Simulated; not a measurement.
# The crystal structure of ThS

ThS (space group Fm3̄m, No. 225); a = 5.656 Å. This is the relaxed structure, by PBEsol.

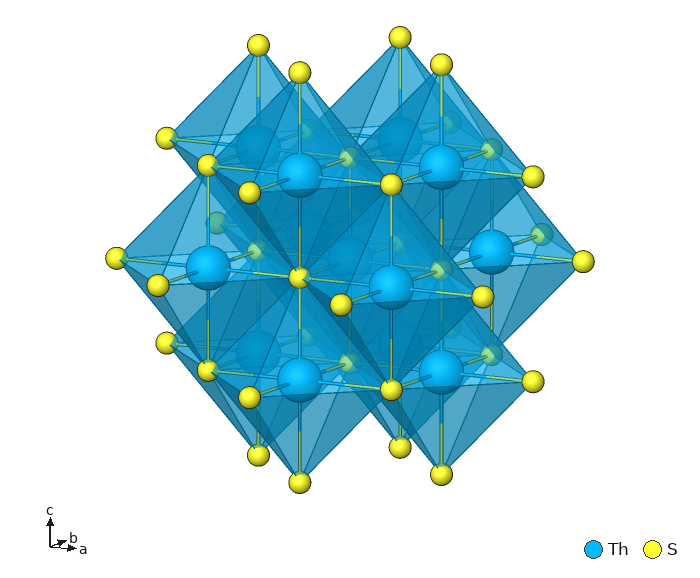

The Th atoms sit inside the shaded polyhedra. The frame is the conventional cell. Atoms beyond the cell are drawn where they complete the neighbours of those inside.

Around each Th lie six S, at the corners of a regular octahedron, 2.83 Å away. The ThS₆ octahedra share edges and corners with one another. Each S is bound to six Th. Taken together, the bonds run through the whole crystal in three dimensions.

The conventional cell holds 4 formula units in 180.9 Å³, which makes a density of 9.70 g/cm³. The relaxed cell's volume is 0.8 % smaller than the measured one.

The run (cell relaxation, PBEsol, ThS, 2 atoms, k-mesh 8×8×8, cutoff 420 eV) took 5.9 s on 2 threads of Arm Neoverse N1, shared host.
